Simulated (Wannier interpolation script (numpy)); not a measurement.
# Orbital and spin Hall conductivity of Mo

Mo, cubic, space group Im3̄m (No. 229), a = 3.147 Å. Bands with spin–orbit coupling from PBE in Quantum ESPRESSO were turned into Wannier functions on 6 × 6 × 6 k-points and interpolated to 144 × 144 × 144 for the sum, with Fermi occupations at 300 K. Both curves are the component with angular momentum along z, current along x and field along y. The orbital current counts angular momentum about the atoms, in d and f shells and in the p shells of p-block atoms. Counting the metals' outer p shells too can change it greatly.

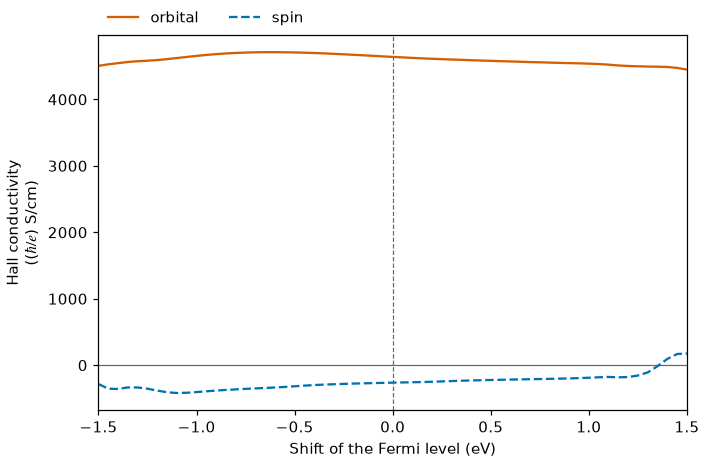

At the Fermi level the orbital Hall conductivity is 4640 (ħ/e) S/cm and the spin Hall conductivity −263 (ħ/e) S/cm. The orbital part is about 18 times as large and has the opposite sign. Over the range shown the spin curve changes sign at about +1.35 eV and the orbital one doesn't. Shifting the Fermi level leaves the bands as they are, which real doping does only roughly. The sum holds the intrinsic contribution only, without scattering.

Unless a measurement is named, the values are calculated.

Wall times in the study that this comes from, which may hold more runs than are used here (PBE, spin-orbit, Mo, 1 atom, cutoff 925.2 eV), on shared hosts:

| program | run | k-mesh | hardware | wall time |
| --- | --- | --- | --- | --- |
| Quantum ESPRESSO's pw.x | SCF | 12×12×12 | 2 MPI ranks of Arm Neoverse V2 | 28 s |
| Quantum ESPRESSO's pw.x | states at fixed density | 6×6×6 | 2 MPI ranks of Arm Neoverse V2 | 1.8 min |
| Wannier interpolation script | sums over meshes up to 144×144×144 | 6×6×6 | 2 threads of Arm Neoverse V2 | 51 s |

Each time is that of one step. Some steps read the files of earlier runs, which need not all be listed here.
